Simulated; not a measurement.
## Geometry relaxation, with input and output: Mo$_{17}$S$_{36}$ (part 1 of 5)

- system: Mo$_{17}$S$_{36}$ (defect cell, 53 atoms in the cell)
- method: DFT PBE, scalar-relativistic, plane waves, PAW, spin-polarised

The structure derives from a Materials Project entry. Figures and captions count atoms from 1; the log counts them from 0 in places.

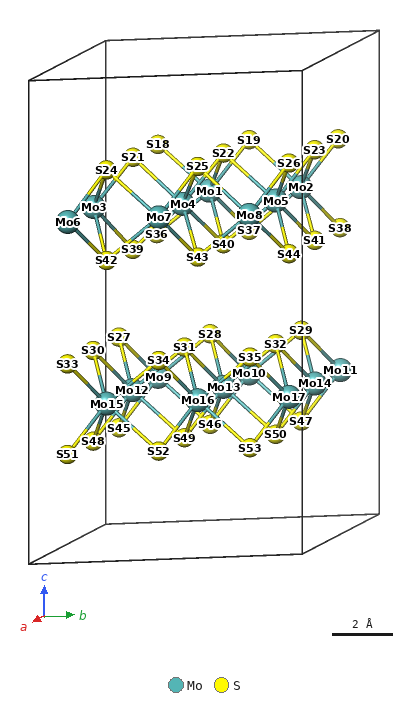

*The structure as given in the input (ball-and-stick view of the cell of the calculation, with the vacuum cut short, seen slightly off an axis; atoms are numbered from 1 in the order of the input). An atom can appear more than once, as a periodic image.*

**Input**
```yaml
crystal:
  lattice:
    - [9.553624, 0.0, 0.0]
    - [-4.776812, 8.273681, 0.0]
    - [0.0, 0.0, 21.670535]
  atoms:
    - { symbol: Mo, position: [0.2204991158, 0.4412151101, 0.1485580021] }
    - { symbol: Mo, position: [0.2146825356, 0.7723912008, 0.1484520523] }
    - { symbol: Mo, position: [0.5581996733, 0.1131826299, 0.1494405078] }
    - { symbol: Mo, position: [0.5522133006, 0.436459549, 0.149026351] }
    - { symbol: Mo, position: [0.555556, 0.777778, 0.14884] }
    - { symbol: Mo, position: [0.8910399262, 0.1127161815, 0.1469545342] }
    - { symbol: Mo, position: [0.888889, 0.444444, 0.14884] }
    - { symbol: Mo, position: [0.8918206579, 0.7755862012, 0.1475423924] }
    - { symbol: Mo, position: [0.111111, 0.222222, 0.85116] }
    - { symbol: Mo, position: [0.111111, 0.555556, 0.85116] }
    - { symbol: Mo, position: [0.111111, 0.888889, 0.85116] }
    - { symbol: Mo, position: [0.444444, 0.222222, 0.85116] }
    - { symbol: Mo, position: [0.444444, 0.555556, 0.85116] }
    - { symbol: Mo, position: [0.444444, 0.888889, 0.85116] }
    - { symbol: Mo, position: [0.777778, 0.222222, 0.85116] }
    - { symbol: Mo, position: [0.777778, 0.555556, 0.85116] }
    - { symbol: Mo, position: [0.777778, 0.888889, 0.85116] }
    - { symbol: S, position: [0.1101500816, 0.2219980361, 0.2182857614], spin: 0.5 }
    - { symbol: S, position: [0.111111, 0.555556, 0.220375] }
    - { symbol: S, position: [0.1089938109, 0.8800336025, 0.2164876195], spin: 0.5 }
    - { symbol: S, position: [0.4438255824, 0.2249027424, 0.2190044748], spin: 0.5 }
    - { symbol: S, position: [0.444444, 0.555556, 0.220375] }
    - { symbol: S, position: [0.444444, 0.888889, 0.220375] }
    - { symbol: S, position: [0.777778, 0.222222, 0.220375] }
    - { symbol: S, position: [0.777778, 0.555556, 0.220375] }
    - { symbol: S, position: [0.777778, 0.888889, 0.220375] }
    - { symbol: S, position: [0.222222, 0.111111, 0.922749] }
    - { symbol: S, position: [0.222222, 0.444444, 0.922749] }
    - { symbol: S, position: [0.222222, 0.777778, 0.922749] }
    - { symbol: S, position: [0.555556, 0.111111, 0.922749] }
    - { symbol: S, position: [0.555556, 0.444444, 0.922749] }
    - { symbol: S, position: [0.555556, 0.777778, 0.922749] }
    - { symbol: S, position: [0.888889, 0.111111, 0.922749] }
    - { symbol: S, position: [0.888889, 0.444444, 0.922749] }
    - { symbol: S, position: [0.888889, 0.777778, 0.922749] }
    - { symbol: S, position: [0.1089371391, 0.2175410549, 0.0773839898], spin: 0.5 }
    - { symbol: S, position: [0.111111, 0.555556, 0.077251] }
    - { symbol: S, position: [0.1092552622, 0.8867721947, 0.0759917557], spin: 0.5 }
    - { symbol: S, position: [0.4417417166, 0.2233505918, 0.0734141999], spin: 0.5 }
    - { symbol: S, position: [0.444444, 0.555556, 0.077251] }
    - { symbol: S, position: [0.444444, 0.888889, 0.077251] }
    - { symbol: S, position: [0.777778, 0.222222, 0.077251] }
    - { symbol: S, position: [0.777778, 0.555556, 0.077251] }
    - { symbol: S, position: [0.777778, 0.888889, 0.077251] }
    - { symbol: S, position: [0.222222, 0.111111, 0.779625] }
    - { symbol: S, position: [0.222222, 0.444444, 0.779625] }
    - { symbol: S, position: [0.222222, 0.777778, 0.779625] }
    - { symbol: S, position: [0.555556, 0.111111, 0.779625] }
    - { symbol: S, position: [0.555556, 0.444444, 0.779625] }
    - { symbol: S, position: [0.555556, 0.777778, 0.779625] }
    - { symbol: S, position: [0.888889, 0.111111, 0.779625] }
    - { symbol: S, position: [0.888889, 0.444444, 0.779625] }
    - { symbol: S, position: [0.888889, 0.777778, 0.779625] }
magnetization:
  spin_polarized: true
basis:
  ecutwfc: 420
  fft_grid_basis: typed
kpoints:
  mp_grid: { grid: [3, 3, 1] }
hamiltonian:
  xc: pbe
  pseudopotentials: { kind: paw }
scf:
  occupations: { method: gaussian, width: 0.05 }
output:
  forces: true
  stress: false
  eigenvalues: false
  bader: false
  write_density: false
  volumetric_format: npy
  populations: true
relax:
  adjacent_minimum: "off"
  max_steps: 30
  f_tol: 0.05
```

Launched with:
```bash
dft run input.yaml --threads 8 --pin off --max-ram 16384MiB --backend cpu --events-out ev --progress --plain --runs-dir out
```

**Log**
```
settings of this run that can trade accuracy for cost: output.eigenvalues: false. Do not mix this run's numbers with those of runs without the same settings; the input reference describes each key
Engine: dft, aarch64-unknown-linux-gnu
Pseudopotentials: kind: paw
Pseudopotential: Mo, paw, valence charge 14, recommended cutoff 420 eV (normal), Mo.paw
Pseudopotential: S, paw, valence charge 6, recommended cutoff 420 eV (normal), S.paw
Functional definition: PBE
  parameter kappa = 0.804
  parameter beta = 0.06672455060314922
  exchange = pbe_x(kappa = kappa, mu = beta*pi^2/3)
  correlation = pbe_c(beta = beta)
Crystal: 53 atoms, lattice volume = 1712.918 Å³
Basis set: ecut = 420 eV, 33385 PW (Γ), exchange–correlation on 128×128×300 points (8 copies of the dense FFT grid, shifted against one another)
Bands: 282, of which v1, the nominal top of the filled ones, is band 227 counted from 1 (226 counted from 0)
Symmetry: 1 space group operations
Space group: P1 (ITA 1), of the structure as read, at distance tolerance 1.2e-4 Å
Magnetic group: BNS 1.1 (UNI 1), of the structure as read, at distance tolerance 1.2e-4 Å
k-points: 5 of 9 (time reversal used)
Non-local potential: Mo, projectors of the file, l = 0: 3, l = 1: 2, l = 2: 2, l = 3: 1
Non-local potential: S, projectors of the file, l = 0: 2, l = 1: 2, l = 2: 2
PAW form: soft (Blöchl's): semilocal exchange-correlation on the pseudo side does not see the compensation charge
PAW one-centre angular grid: Mo, 590 points (default); XC on 64 Gauss nodes
PAW one-centre angular grid: S, 110 points (default); XC on 64 Gauss nodes
Starting moments: Σ|m| = 3 μB on 6 of 53 sites
Initial wavefunctions: pseudopotential atomic-orbital guess
Functional: x = pbe(κ = 0.804, μ = 0.2195149727645171), c = pbe(β = 0.06672455060314922)
SCF iter   1: F=—  HF=-116787.094084 eV  |F-HF|=—  |Δ(HF+E_count)|=         —  Δρ=3.29e-2 (↑3.23e-2 ↓3.29e-2)  dr2=1.12e2  dr2_m=9.01e-2  M=1.452 μB ∫|m|=1.638 μB  β_m=0.30  ethr=3.10e-3  ⟨swp⟩=8.4  Hψ=13842  notcnv=0  defer=6
Mixer restart at iter 1: flushing history
preconditioner: auto → LDOS  [metal: Δε(μ)=0.021 eV  Ē_g=8.451 eV  σ=0.050 eV  W_gap=0.23  n_scr=308 (ndim 8)  ℏωp=16.0 eV  f_vac=0.404  D(μ)=19.59/eV (n_scr^D=92)]
spin=Collinear: LDOS preconditioning applied to the charge; magnetization (m = ρ↑ − ρ↓) channel mixes plain (no charge-response kernel on spin).
SCF iter   2: F=—  HF=-116771.926019 eV  |F-HF|=—  |Δ(HF+E_count)|=    1.52e1  Δρ=1.72e-2 (↑1.68e-2 ↓1.72e-2)  dr2=4.35e1  dr2_m=4.64e-2  M=1.526 μB ∫|m|=1.738 μB  β_m=0.29  ethr=3.10e-3  ⟨swp⟩=3.5  Hψ=5916  notcnv=0  defer=468
SCF iter   3: F=—  HF=-116768.418696 eV  |F-HF|=—  |Δ(HF+E_count)|=    3.51e0  Δρ=1.22e-2 (↑1.15e-2 ↓1.22e-2)  dr2=1.35e1  dr2_m=3.31e-2  M=1.757 μB ∫|m|=1.846 μB  β_m=0.33  ethr=3.10e-3  ⟨swp⟩=3.0  Hψ=4599  notcnv=0  defer=468
SCF iter   4: F=—  HF=-116768.368552 eV  |F-HF|=—  |Δ(HF+E_count)|=   5.01e-2  Δρ=8.33e-3 (↑7.77e-3 ↓8.33e-3)  dr2=1.19e1  dr2_m=1.60e-2  M=1.770 μB ∫|m|=1.841 μB  β_m=0.27  ethr=2.97e-3  ⟨swp⟩=3.0  Hψ=3849  notcnv=0  defer=468
SCF iter   5: F=—  HF=-116767.301759 eV  |F-HF|=—  |Δ(HF+E_count)|=    1.07e0  Δρ=5.20e-3 (↑4.74e-3 ↓5.20e-3)  dr2=1.74e0  dr2_m=8.61e-3  M=1.799 μB ∫|m|=1.861 μB  β_m=0.36  ethr=2.62e-3  ⟨swp⟩=2.5  Hψ=3655  notcnv=0  defer=456
SCF iter   6: F=—  HF=-116767.234507 eV  |F-HF|=—  |Δ(HF+E_count)|=   6.73e-2  Δρ=2.48e-3 (↑2.20e-3 ↓2.48e-3)  dr2=7.93e-1  dr2_m=1.76e-3  M=1.796 μB ∫|m|=1.848 μB  β_m=0.33  ethr=3.82e-4  ⟨swp⟩=3.1  Hψ=3581  notcnv=0  defer=456
SCF iter   7: F=—  HF=-116767.203596 eV  |F-HF|=—  |Δ(HF+E_count)|=         —  Δρ=1.69e-3 (↑1.53e-3 ↓1.69e-3)  dr2=4.06e-1  dr2_m=1.05e-3  M=1.762 μB ∫|m|=1.817 μB  β_m=0.33  ethr=1.75e-4  ⟨swp⟩=3.9  Hψ=3951  notcnv=0  defer=462
SCF iter   8: F=—  HF=-116767.186780 eV  |F-HF|=—  |Δ(HF+E_count)|=   1.68e-2  Δρ=1.05e-3 (↑9.87e-4 ↓1.05e-3)  dr2=1.41e-1  dr2_m=9.87e-4  M=1.923 μB ∫|m|=1.978 μB  β_m=0.29  ethr=8.95e-5  ⟨swp⟩=3.6  Hψ=4013  notcnv=0  defer=483
SCF iter   9: F=—  HF=-116767.179037 eV  |F-HF|=—  |Δ(HF+E_count)|=   7.74e-3  Δρ=7.23e-4 (↑6.03e-4 ↓7.23e-4)  dr2=3.01e-2  dr2_m=1.08e-3  M=1.967 μB ∫|m|=2.022 μB  β_m=0.34  ethr=3.10e-5  ⟨swp⟩=2.0  Hψ=4106  notcnv=0  defer=483
SCF iter  10: F=—  HF=-116767.186440 eV  |F-HF|=—  |Δ(HF+E_count)|=   7.40e-3  Δρ=6.09e-4 (↑5.34e-4 ↓6.09e-4)  dr2=5.35e-2  dr2_m=8.22e-4  M=2.047 μB ∫|m|=2.106 μB  β_m=0.34  ethr=6.62e-6  ⟨swp⟩=2.3  Hψ=4212  notcnv=0  defer=483
SCF iter  11: F=—  HF=-116767.183998 eV  |F-HF|=—  |Δ(HF+E_count)|=   2.44e-3  Δρ=3.17e-4 (↑2.43e-4 ↓3.17e-4)  dr2=5.33e-3  dr2_m=5.87e-4  M=2.090 μB ∫|m|=2.151 μB  β_m=0.46  ethr=6.62e-6  ⟨swp⟩=2.8  Hψ=3575  notcnv=0  defer=481
SCF iter  12: F=—  HF=-116767.185137 eV  |F-HF|=—  |Δ(HF+E_count)|=   1.14e-3  Δρ=1.79e-4 (↑1.56e-4 ↓1.79e-4)  dr2=2.70e-3  dr2_m=2.07e-4  M=2.137 μB ∫|m|=2.207 μB  β_m=0.38  ethr=1.18e-6  ⟨swp⟩=2.3  Hψ=4413  notcnv=0  defer=481
SCF iter  13: F=—  HF=-116767.185397 eV  |F-HF|=—  |Δ(HF+E_count)|=   2.60e-4  Δρ=1.30e-4 (↑1.30e-4 ↓1.29e-4)  dr2=2.07e-3  dr2_m=1.10e-4  M=2.154 μB ∫|m|=2.227 μB  β_m=0.29  ethr=5.95e-7  ⟨swp⟩=2.0  Hψ=4100  notcnv=0  defer=481
SCF iter  14: F=—  HF=-116767.185287 eV  |F-HF|=—  |Δ(HF+E_count)|=   1.09e-4  Δρ=6.40e-5 (↑6.40e-5 ↓5.65e-5)  dr2=1.47e-4  dr2_m=4.30e-5  M=2.163 μB ∫|m|=2.239 μB  β_m=0.33  ethr=4.56e-7  ⟨swp⟩=2.0  Hψ=3384  notcnv=0  defer=481
SCF iter  15: F=—  HF=-116767.185325 eV  |F-HF|=—  |Δ(HF+E_count)|=   3.71e-5  Δρ=3.64e-5 (↑3.64e-5 ↓3.27e-5)  dr2=5.03e-5  dr2_m=1.42e-5  M=2.169 μB ∫|m|=2.248 μB  β_m=0.31  ethr=3.24e-8  ⟨swp⟩=2.9  Hψ=4538  notcnv=0  defer=481
SCF iter  16: F=—  HF=-116767.185334 eV  |F-HF|=—  |Δ(HF+E_count)|=   9.84e-6  Δρ=2.82e-5 (↑2.82e-5 ↓2.00e-5)  dr2=1.57e-5  dr2_m=7.17e-6  M=2.171 μB ∫|m|=2.252 μB  β_m=0.43  ethr=1.11e-8  ⟨swp⟩=2.2  Hψ=4517  notcnv=0  defer=481
SCF iter  17: F=—  HF=-116767.185347 eV  |F-HF|=—  |Δ(HF+E_count)|=   1.29e-5  Δρ=1.99e-5 (↑1.99e-5 ↓1.61e-5)  dr2=3.07e-5  dr2_m=2.82e-6  M=2.173 μB ∫|m|=2.256 μB  β_m=0.40  ethr=3.46e-9  ⟨swp⟩=2.0  Hψ=4849  notcnv=0  defer=481
SCF iter  18: F=—  HF=-116767.185351 eV  |F-HF|=—  |Δ(HF+E_count)|=   3.67e-6  Δρ=1.67e-5 (↑1.67e-5 ↓1.17e-5)  dr2=2.74e-5  dr2_m=1.30e-6  M=2.175 μB ∫|m|=2.258 μB  β_m=0.34  ethr=3.46e-9  ⟨swp⟩=2.0  Hψ=7070  notcnv=0
SCF iter  19: F=—  HF=-116767.185351 eV  |F-HF|=—  |Δ(HF+E_count)|=   3.97e-7  Δρ=1.21e-5 (↑1.21e-5 ↓7.35e-6)  dr2=1.19e-5  dr2_m=6.08e-7  M=2.175 μB ∫|m|=2.258 μB  β_m=0.29  ethr=3.46e-9  ⟨swp⟩=3.0  Hψ=5690  notcnv=0
SCF iter  20: F=-116767.185351 eV  HF=-116767.185351 eV  |F-HF|=2.00e-7  |Δ(HF+E_count)|=   5.22e-7  Δρ=6.47e-6 (↑6.47e-6 ↓3.85e-6)  dr2=1.34e-6  dr2_m=2.34e-7  M=2.175 μB ∫|m|=2.259 μB  ethr=2.63e-9  ⟨swp⟩=2.0  Hψ=5129  notcnv=0
SCF 1 converged in 20 iterations: F = -116767.185351 eV  dr2 = 1.34e-6
  greatest PAW one-centre occupation: 0.998 electrons in one spin orbital (limit 2), on the Mo atom at site 1 (counted from 0), in its partial waves of l = 0
relax step   1: F+E_penalty+E_count = -116767.18535109 eV  Δ(F+E_penalty+E_count) = +0.000e0 eV  max|allowed force component| = 1.035e0 eV/Å  Δτ_max = 0.0000 Å  (20 SCF iters, dr2 threshold 6.25e-5 eV, accepted)
Initial density: handed on by an earlier stage of this run
Starting moments: Σ|m| = 3 μB on 6 of 53 sites; this step starts from the density that it was given
Initial wavefunctions: those handed on with the density
iter 1 solved again at ethr=1.84e-4 eV; its pass at ethr=3.10e-3 eV (dr2=8.36e-1 eV) is discarded
SCF iter   1: F=—  HF=-116767.560982 eV  |F-HF|=—  |Δ(HF+E_count)|=         —  Δρ=4.02e-3 (↑3.92e-3 ↓4.02e-3)  dr2=8.41e-1  dr2_m=8.24e-3  M=2.218 μB ∫|m|=2.306 μB  β_m=0.30  ethr=1.84e-4  ⟨swp⟩=2.6  Hψ=10002  notcnv=0  defer=479
preconditioner: auto → LDOS  [metal: Δε(μ)=0.023 eV  Ē_g=7.603 eV  σ=0.050 eV  W_gap=0.25  n_scr=308 (ndim 8)  ℏωp=16.0 eV  f_vac=0.407  D(μ)=10.11/eV (n_scr^D=36)]
spin=Collinear: LDOS preconditioning applied to the charge; magnetization (m = ρ↑ − ρ↓) channel mixes plain (no charge-response kernel on spin).
SCF iter   2: F=—  HF=-116767.464225 eV  |F-HF|=—  |Δ(HF+E_count)|=   9.68e-2  Δρ=2.59e-3 (↑2.53e-3 ↓2.59e-3)  dr2=3.68e-1  dr2_m=4.56e-3  M=2.219 μB ∫|m|=2.304 μB  β_m=0.39  ethr=1.84e-4  ⟨swp⟩=2.2  Hψ=3842  notcnv=0  defer=478
SCF iter   3: F=—  HF=-116767.498910 eV  |F-HF|=—  |Δ(HF+E_count)|=   3.47e-2  Δρ=2.04e-3 (↑2.03e-3 ↓2.04e-3)  dr2=8.08e-1  dr2_m=2.16e-3  M=2.219 μB ∫|m|=2.300 μB  β_m=0.33  ethr=8.10e-5  ⟨swp⟩=3.4  Hψ=4161  notcnv=0  defer=479
SCF iter   4: F=—  HF=-116767.426071 eV  |F-HF|=—  |Δ(HF+E_count)|=   7.28e-2  Δρ=7.07e-4 (↑7.07e-4 ↓6.77e-4)  dr2=2.83e-2  dr2_m=6.65e-4  M=2.220 μB ∫|m|=2.300 μB  β_m=0.37  ethr=8.10e-5  ⟨swp⟩=4.0  Hψ=3961  notcnv=0  defer=479
SCF iter   5: F=—  HF=-116767.427845 eV  |F-HF|=—  |Δ(HF+E_count)|=   1.77e-3  Δρ=4.72e-4 (↑4.72e-4 ↓4.44e-4)  dr2=2.77e-2  dr2_m=2.57e-4  M=2.220 μB ∫|m|=2.298 μB  β_m=0.31  ethr=6.23e-6  ⟨swp⟩=3.5  Hψ=4691  notcnv=0  defer=476
SCF iter   6: F=—  HF=-116767.425684 eV  |F-HF|=—  |Δ(HF+E_count)|=   2.16e-3  Δρ=2.12e-4 (↑2.12e-4 ↓1.76e-4)  dr2=3.53e-3  dr2_m=9.72e-5  M=2.220 μB ∫|m|=2.299 μB  β_m=0.33  ethr=6.11e-6  ⟨swp⟩=2.3  Hψ=3914  notcnv=0  defer=476
SCF iter   7: F=—  HF=-116767.426061 eV  |F-HF|=—  |Δ(HF+E_count)|=   3.77e-4  Δρ=1.82e-4 (↑1.82e-4 ↓1.61e-4)  dr2=4.79e-3  dr2_m=4.96e-5  M=2.220 μB ∫|m|=2.299 μB  β_m=0.33  ethr=7.77e-7  ⟨swp⟩=2.0  Hψ=3951  notcnv=0  defer=476
SCF iter   8: F=—  HF=-116767.425827 eV  |F-HF|=—  |Δ(HF+E_count)|=   2.35e-4  Δρ=1.03e-4 (↑1.03e-4 ↓8.77e-5)  dr2=8.92e-4  dr2_m=2.32e-5  M=2.220 μB ∫|m|=2.299 μB  β_m=0.35  ethr=7.77e-7  ⟨swp⟩=2.0  Hψ=3712  notcnv=0  defer=476
SCF iter   9: F=—  HF=-116767.425866 eV  |F-HF|=—  |Δ(HF+E_count)|=   3.87e-5  Δρ=5.21e-5 (↑5.21e-5 ↓4.97e-5)  dr2=2.51e-4  dr2_m=5.69e-6  M=2.220 μB ∫|m|=2.299 μB  β_m=0.43  ethr=1.97e-7  ⟨swp⟩=1.7  Hψ=3572  notcnv=0  defer=476
SCF iter  10: F=—  HF=-116767.425923 eV  |F-HF|=—  |Δ(HF+E_count)|=   5.74e-5  Δρ=4.86e-5 (↑4.69e-5 ↓4.86e-5)  dr2=4.98e-4  dr2_m=1.84e-6  M=2.220 μB ∫|m|=2.299 μB  β_m=0.31  ethr=5.53e-8  ⟨swp⟩=2.1  Hψ=4098  notcnv=0  defer=476
SCF iter  11: F=—  HF=-116767.425888 eV  |F-HF|=—  |Δ(HF+E_count)|=   3.52e-5  Δρ=2.71e-5 (↑2.47e-5 ↓2.71e-5)  dr2=7.38e-5  dr2_m=1.68e-6  M=2.220 μB ∫|m|=2.299 μB  β_m=0.30  ethr=5.53e-8  ⟨swp⟩=2.0  Hψ=4008  notcnv=0  defer=476
iter 12 did not close the SCF: its close was put off for a magnetic moment that had not settled (scf_convergence_deferred on its scf_iter line)
SCF iter  12: F=-116767.425868 eV  HF=-116767.425892 eV  |F-HF|=2.38e-5  |Δ(HF+E_count)|=   4.19e-6  Δρ=1.62e-5 (↑1.54e-5 ↓1.62e-5)  dr2=3.30e-5  dr2_m=1.17e-6  M=2.220 μB ∫|m|=2.299 μB  β_m=0.26  ethr=1.47e-8  ⟨swp⟩=3.3  Hψ=6524  notcnv=0
iter 13 did not close the SCF: its close was put off for a magnetic moment that had not settled (scf_convergence_deferred on its scf_iter line)
SCF iter  13: F=-116767.425888 eV  HF=-116767.425893 eV  |F-HF|=5.13e-6  |Δ(HF+E_count)|=   9.25e-7  Δρ=1.23e-5 (↑1.23e-5 ↓1.17e-5)  dr2=1.03e-5  dr2_m=8.98e-7  M=2.220 μB ∫|m|=2.299 μB  β_m=0.26  ethr=7.28e-9  ⟨swp⟩=1.2  Hψ=6572  notcnv=0
iter 14 did not close the SCF: its close was put off for a magnetic moment that had not settled (scf_convergence_deferred on its scf_iter line)
SCF iter  14: F=-116767.425893 eV  HF=-116767.425895 eV  |F-HF|=1.22e-6  |Δ(HF+E_count)|=   1.68e-6  Δρ=9.38e-6 (↑9.38e-6 ↓6.92e-6)  dr2=3.45e-6  dr2_m=5.84e-7  M=2.220 μB ∫|m|=2.299 μB  β_m=0.29  ethr=2.26e-9  ⟨swp⟩=1.3  Hψ=6081  notcnv=0
iter 15 did not close the SCF: its close was put off for a magnetic moment that had not settled (scf_convergence_deferred on its scf_iter line)
SCF iter  15: F=-116767.425894 eV  HF=-116767.425896 eV  |F-HF|=1.17e-6  |Δ(HF+E_count)|=   1.04e-6  Δρ=7.69e-6 (↑7.69e-6 ↓5.12e-6)  dr2=2.37e-6  dr2_m=3.89e-7  M=2.220 μB ∫|m|=2.299 μB  β_m=0.28  ethr=7.61e-10  ⟨swp⟩=1.0  Hψ=6799  notcnv=0
SCF iter  16: F=-116767.425895 eV  HF=-116767.425896 eV  |F-HF|=8.11e-7  |Δ(HF+E_count)|=   6.55e-7  Δρ=5.97e-6 (↑5.97e-6 ↓3.53e-6)  dr2=1.40e-6  dr2_m=2.16e-7  M=2.220 μB ∫|m|=2.299 μB  ethr=5.22e-10  ⟨swp⟩=1.0  Hψ=6834  notcnv=0
SCF 2 converged in 16 iterations: F = -116767.425895 eV  dr2 = 1.40e-6
  greatest PAW one-centre occupation: 0.998 electrons in one spin orbital (limit 2), on the Mo atom at site 2 (counted from 0), in its partial waves of l = 0
relax step   2: F+E_penalty+E_count = -116767.42589544 eV  Δ(F+E_penalty+E_count) = -2.405e-1 eV  max|allowed force component| = 4.008e-1 eV/Å  Δτ_max = 0.1915 Å  (16 SCF iters, dr2 threshold 6.69e-5 eV, accepted)
[... from here on the SCF iterations and repeated set-up lines of each step are left out, up to the last step ...]
SCF 3 converged in 15 iterations: F = -116767.514906 eV  dr2 = 3.14e-7
relax step   3: F+E_penalty+E_count = -116767.51490603 eV  Δ(F+E_penalty+E_count) = -8.901e-2 eV  max|allowed force component| = 6.849e-2 eV/Å  Δτ_max = 0.1273 Å  (15 SCF iters, dr2 threshold 1.00e-5 eV, accepted)
SCF 4 converged in 18 iterations: F = -116767.523914 eV  dr2 = 3.67e-9
```

Cost: the run behind this (53 atoms in its input) took 58 min of wall time on 8 threads of Arm Neoverse N1, with a peak memory of 12 GiB. The host was shared, so the time is rough. The program was a development build.
